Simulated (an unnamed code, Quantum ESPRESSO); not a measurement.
## Lattice dynamics of GaN (F-43m) in two programs

Wanted: phonon bands, density of states and zone-centre response of GaN (F-43m).

Calculated with Quantum ESPRESSO 7.5; DFT LDA, scalar-relativistic, plane waves, JTH PAW pseudopotentials.

### 1. The structure

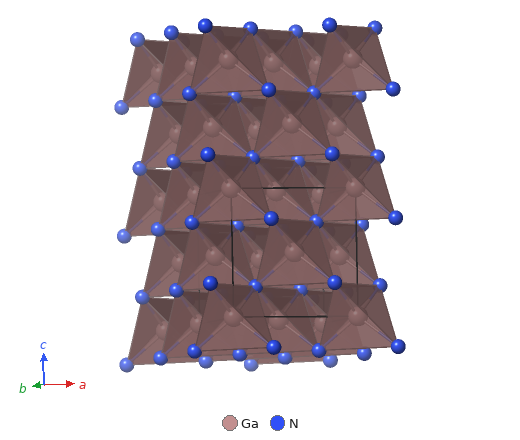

Start, viewed slightly off an axis; gallium pink, nitrogen blue. 1×2×2 cells are drawn. This picture shows the conventional cell, with its axes. Some periodic images of atoms are drawn too.

### 2. A first look

A cheap run with smearing and empty bands tells whether the crystal has a gap, which decides between fixed occupations and smearing later on.

The input, probe.in:

```
&CONTROL
  calculation = 'scf'
  prefix      = 'x'
  outdir      = './tmp'
  pseudo_dir  = './pseudo'
  tprnfor     = .true.
  tstress     = .true.
  verbosity   = 'high'
/
&SYSTEM
  ibrav       = 2
  celldm(1)   = 8.51699795
  nat         = 2
  ntyp        = 2
  ecutwfc     = 50.0
  ecutrho     = 250.0
  occupations = 'smearing'
  smearing    = 'gaussian'
  degauss     = 0.01
/
&ELECTRONS
  conv_thr         = 1.0d-07
  mixing_beta      = 0.7
  electron_maxstep = 100
/
ATOMIC_SPECIES
 Ga     69.7230  Ga.upf
 N      14.0070  N.upf
ATOMIC_POSITIONS crystal
 Ga     0.000000000   0.000000000   0.000000000
 N      0.750000000   0.750000000   0.750000000
K_POINTS automatic
 8 8 8 0 0 0
```

The run is started by

```bash
$ OMP_NUM_THREADS=1 mpirun -n 4 pw.x -nk 4 -in probe.in > probe.out
```

What it wrote:

```text
[banners, grids, parts of the stress and lines that vanish by symmetry left out]
Program PWSCF v.7.5
     file Ga.upf: wavefunction(s)  0S 4P 0P 3D 0D renormalized
     file N.upf: wavefunction(s)  0S 0P renormalized
[...]
kinetic-energy cutoff     =      50.0000  Ry
     charge density cutoff     =     250.0000  Ry
     scf convergence threshold =      1.0E-07
[...]
Exchange-correlation= SLA PW NOGX NOGC
                           (   1   4   0   0   0   0   0)
[...]
24 Sym. Ops. (no inversion) found
[...]
(     0          1          0      )
                  (     0          0          1      )
[...]
(  0.0000000  1.0000000  0.0000000 )
                  (  0.0000000  0.0000000  1.0000000 )
[...]
(     1          0         -1      )
                  (     0          0         -1      )
[...]
(  0.0000000  1.0000000  0.0000000 )
[...]
(    -1          0          1      )
                  (    -1          0          0      )
[...]
(  0.0000000  0.0000000  1.0000000 )
                  (  0.0000000 -1.0000000  0.0000000 )
[...]
number of k points=    29  Gaussian smearing, width (Ry)=  0.0100
[...]
End of self-consistent calculation
[...]
the Fermi energy is    11.0730 ev
!    total energy              =    -299.90069856 Ry
[...]
convergence has been achieved in   8 iterations
[...]
atom    1 type  1   force =    -0.00000000   -0.00000000    0.00000000
     atom    2 type  2   force =     0.00000000    0.00000000   -0.00000000
[...]
Total force =     0.000000     Total SCF correction =     0.000000
[...]
total   stress  (Ry/bohr**3)                   (kbar)     P=      -60.83
[...]
XML data file, charge density, pseudopotentials, collected wavefunctions

   JOB DONE.
```

Wall time 4.5 s (4 MPI ranks of Arm Neoverse N1, shared host).

This step gave:

```yaml
volume_per_atom: 11.44 Å³
pressure: -6.083 GPa
gap_on_the_k_mesh: 1.726 eV
```

A gap of 1.7 eV opens on this mesh, so the crystal is taken as an insulator; the start stands at -6.1 GPa.

### 3. Relaxation

The relaxation runs at a cutoff a fifth above that of the response, since stress converges more slowly with the basis than frequencies do. Forces and stress are brought to rest with tight thresholds.

The input, relax.in:

```
&CONTROL
  calculation   = 'vc-relax'
  prefix        = 'x'
  outdir        = './tmp'
  pseudo_dir    = './pseudo'
  tprnfor       = .true.
  tstress       = .true.
  forc_conv_thr = 2.0d-05
  etot_conv_thr = 1.0d-07
  nstep         = 40
/
&SYSTEM
  ibrav       = 2
  celldm(1)   = 8.51699795
  nat         = 2
  ntyp        = 2
  ecutwfc     = 60
  ecutrho     = 300.0
  occupations = 'fixed'
  nbnd        = 11
/
&ELECTRONS
  conv_thr         = 1.0d-11
  mixing_beta      = 0.7
  electron_maxstep = 100
/
&IONS
/
&CELL
  press_conv_thr = 0.2
/
ATOMIC_SPECIES
 Ga     69.7230  Ga.upf
 N      14.0070  N.upf
ATOMIC_POSITIONS crystal
 Ga     0.000000000   0.000000000   0.000000000
 N      0.750000000   0.750000000   0.750000000
K_POINTS automatic
 10 10 10 0 0 0
```

The run is started by

```bash
$ OMP_NUM_THREADS=1 mpirun -n 4 pw.x -nk 4 -in relax.in > relax.out
```

What it wrote:

```text
[banners, grids, parts of the stress and lines that vanish by symmetry left out]
[banner, memory and clock lines left out]
Program PWSCF v.7.5

[...]
kinetic-energy cutoff     =      60.0000  Ry
     charge density cutoff     =     300.0000  Ry
     scf convergence threshold =      1.0E-11
[...]
energy convergence thresh.=      1.0E-07
     force convergence thresh. =      2.0E-05
     press convergence thresh. =      2.0E-01
     Exchange-correlation= SLA PW NOGX NOGC
                           (   1   4   0   0   0   0   0)
[...]
24 Sym. Ops. (no inversion) found
[...]
number of k points=    47
[...]
End of self-consistent calculation
[...]
highest occupied, lowest unoccupied level (ev):    10.0915   11.8175
!    total energy              =    -299.90111966 Ry
[...]
convergence has been achieved in  12 iterations
[...]
atom    1 type  1   force =     0.00000000    0.00000000    0.00000000
     atom    2 type  2   force =    -0.00000000    0.00000000   -0.00000000
     Total force =     0.000000     Total SCF correction =     0.000000
[...]
total   stress  (Ry/bohr**3)                   (kbar)     P=      -62.66
[...]
number of bfgs steps    =   0
[...]
CELL_PARAMETERS (alat=  8.51699795)
[...]
ATOMIC_POSITIONS (crystal)
Ga               0.0000000000        0.0000000000       -0.0000000000
N                0.7500000000        0.7500000000        0.7500000000
[...]
New effective cutoffs (rho, wfc):  304.70   61.30
[...]
End of self-consistent calculation
[...]
highest occupied, lowest unoccupied level (ev):    10.6161   12.5504
!    total energy              =    -299.90223351 Ry
[...]
convergence has been achieved in  15 iterations
[...]
atom    1 type  1   force =     0.00000000    0.00000000   -0.00000000
     atom    2 type  2   force =    -0.00000000   -0.00000000    0.00000000
     Total force =     0.000000     Total SCF correction =     0.000000
[...]
total   stress  (Ry/bohr**3)                   (kbar)     P=       -2.73
[...]
number of bfgs steps    =   1
[...]
CELL_PARAMETERS (alat=  8.51699795)
[...]
ATOMIC_POSITIONS (crystal)
Ga              -0.0000000000       -0.0000000000        0.0000000000
N                0.7500000000        0.7500000000        0.7500000000
[...]
New effective cutoffs (rho, wfc):  304.99   61.35
[...]
End of self-consistent calculation
[...]
highest occupied, lowest unoccupied level (ev):    10.6400   12.5836
!    total energy              =    -299.90223538 Ry
[...]
convergence has been achieved in  13 iterations
[...]
atom    1 type  1   force =    -0.00000000    0.00000000   -0.00000000
     atom    2 type  2   force =     0.00000000   -0.00000000    0.00000000
     Total force =     0.000000     Total SCF correction =     0.000000
[...]
total   stress  (Ry/bohr**3)                   (kbar)     P=        0.17
[...]
number of bfgs steps    =   2
[...]
small trust_radius: resetting bfgs history
[...]
CELL_PARAMETERS (alat=  8.51699795)
[...]
ATOMIC_POSITIONS (crystal)
Ga              -0.0000000000       -0.0000000000        0.0000000000
N                0.7500000000        0.7500000000        0.7500000000
[...]
New effective cutoffs (rho, wfc):  304.97   61.35
[...]
End of self-consistent calculation
[...]
highest occupied, lowest unoccupied level (ev):    10.6386   12.5816
!    total energy              =    -299.90223539 Ry
[...]
convergence has been achieved in  12 iterations
[...]
atom    1 type  1   force =    -0.00000000   -0.00000000   -0.00000000
     atom    2 type  2   force =     0.00000000    0.00000000    0.00000000
     Total force =     0.000000     Total SCF correction =     0.000000
[...]
total   stress  (Ry/bohr**3)                   (kbar)     P=       -0.02
[...]
bfgs converged in   4 scf cycles and   3 bfgs steps
[...]
End of BFGS Geometry Optimization
     Final enthalpy           =    -299.9022353871 Ry
     File ./tmp/x.bfgs deleted, as requested
[...]
CELL_PARAMETERS (alat=  8.51699795)
[...]
ATOMIC_POSITIONS (crystal)
Ga              -0.0000000000       -0.0000000000        0.0000000000
N                0.7500000000        0.7500000000        0.7500000000
[...]
Final scf calculation at the relaxed structure.
[...]
kinetic-energy cutoff     =      60.0000  Ry
     charge density cutoff     =     300.0000  Ry
     scf convergence threshold =      1.0E-13
[...]
press convergence thresh. =      2.0E-01
     Exchange-correlation= SLA PW NOGX NOGC
                           (   1   4   0   0   0   0   0)
[...]
24 Sym. Ops. (no inversion) found
[...]
number of k points=    47
[...]
End of self-consistent calculation
[...]
highest occupied, lowest unoccupied level (ev):    10.6386   12.5816
!    total energy              =    -299.90221233 Ry
[...]
convergence has been achieved in  13 iterations
[...]
atom    1 type  1   force =    -0.00000000   -0.00000000    0.00000000
     atom    2 type  2   force =    -0.00000000   -0.00000000    0.00000000
     Total force =     0.000000     Total SCF correction =     0.000000
[...]
total   stress  (Ry/bohr**3)                   (kbar)     P=        0.25
[...]
XML data file, charge density, pseudopotentials, collected wavefunctions
```

The job ended after 36 s (4 MPI ranks; 2.4 min of CPU time).

Step by step:

| step | energy less that of the first step (eV) | largest force (eV/Å) | pressure (GPa) | volume (Å³) |
| --- | --- | --- | --- | --- |
| 1 | 0.0000 | 0.0000 | -6.27 | 22.89 |
| 2 | -0.0152 | 0.0000 | -0.27 | 22.16 |
| 3 | -0.0152 | 0.0000 | 0.02 | 22.13 |
| 4 | -0.0152 | 0.0000 | 0.00 | 22.13 |
| 5 | -0.0149 | 0.0000 | 0.03 | 22.13 |

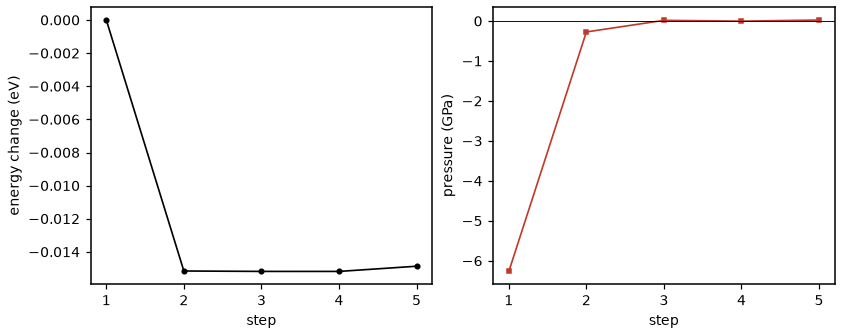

Energy and pressure along the relaxation.

| conventional cell, symmetrised | before | after | change |
| --- | --- | --- | --- |
| a (Å) | 4.507 | 4.457 | -1.1 % |
| b (Å) | 4.507 | 4.457 | -1.1 % |
| c (Å) | 4.507 | 4.457 | -1.1 % |
| volume (Å³/atom) | 11.44 | 11.07 | -3.3 % |

Final coordinates:

```xyz
2
Lattice="-2.2285 0.0000 2.2285 0.0000 2.2285 2.2285 -2.2285 2.2285 0.0000" Properties=species:S:1:pos:R:3 pbc="T T T"
Ga    0.0000    0.0000    0.0000
N    -3.3427    3.3427    3.3427
```

The last row of the table of steps is pw.x's closing run on a basis chosen anew for the final cell, so its energy can jump.

This step gave:

- volume per atom: 11.07 Å³
- pressure: 0.02500 GPa
- gap on the k-mesh: 1.943 eV

The volume changes by -3.3 % from the cell with which this run began.

### 4. Self-consistent run for the response

Perturbation theory inherits every error of the wavefunctions, so the threshold is set near the limit of the arithmetic. With a gap, occupations are fixed, which also allows the response to an electric field.

The input, scf.in:

```
&CONTROL
  calculation = 'scf'
  prefix      = 'x'
  outdir      = './tmp'
  pseudo_dir  = './pseudo'
  tprnfor     = .true.
  tstress     = .true.
/
&SYSTEM
  ibrav       = 2
  celldm(1)   = 8.42250704
  nat         = 2
  ntyp        = 2
  ecutwfc     = 50.0
  ecutrho     = 250.0
  occupations = 'fixed'
  nbnd        = 11
/
&ELECTRONS
  conv_thr         = 1.0d-12
  mixing_beta      = 0.7
  electron_maxstep = 100
/
ATOMIC_SPECIES
 Ga     69.7230  Ga.upf
 N      14.0070  N.upf
ATOMIC_POSITIONS crystal
 Ga     0.000000000   0.000000000   0.000000000
 N      0.750000000   0.750000000   0.750000000
K_POINTS automatic
 12 12 12 0 0 0
```

The run is started by

```bash
$ OMP_NUM_THREADS=1 mpirun -n 4 pw.x -nk 4 -in scf.in > scf.out
```

What it wrote:

```text
[banners, grids, parts of the stress and lines that vanish by symmetry left out]
[banner, memory and clock lines left out]
Program PWSCF v.7.5

[...]
kinetic-energy cutoff     =      50.0000  Ry
     charge density cutoff     =     250.0000  Ry
     scf convergence threshold =      1.0E-12
[...]
Exchange-correlation= SLA PW NOGX NOGC
                           (   1   4   0   0   0   0   0)
[...]
24 Sym. Ops. (no inversion) found
[...]
number of k points=    72
[...]
End of self-consistent calculation
[...]
highest occupied, lowest unoccupied level (ev):    10.6385   12.5813
!    total energy              =    -299.90183321 Ry
[...]
convergence has been achieved in  13 iterations
[...]
atom    1 type  1   force =     0.00000000    0.00000000   -0.00000000
     atom    2 type  2   force =    -0.00000000    0.00000000    0.00000000
     Total force =     0.000000     Total SCF correction =     0.000000
[...]
total   stress  (Ry/bohr**3)                   (kbar)     P=       -3.12
[...]
XML data file, charge density, pseudopotentials, collected wavefunctions
```

It took 9.6 s on 4 MPI ranks; 38 s of CPU time.

Read from the output:

| Property | Result |
| --- | --- |
| pressure | -0.312 GPa |

The cell stands at -0.31 GPa, close enough for stiff modes, while soft ones can move.

(Continued in part 2 of 4.)

[Host names and launcher messages were left out of these logs when they were recorded.]

[Logs are printed without paths, hosts, clocks, repeated set-up lines and the standing remarks that a program may print on its own settings, such as how far it seeks lower states.]

[Hosts, paths, dates, database ids (printed as entryN), source tags and the programs' standing remarks are cut or masked in the printed files.]
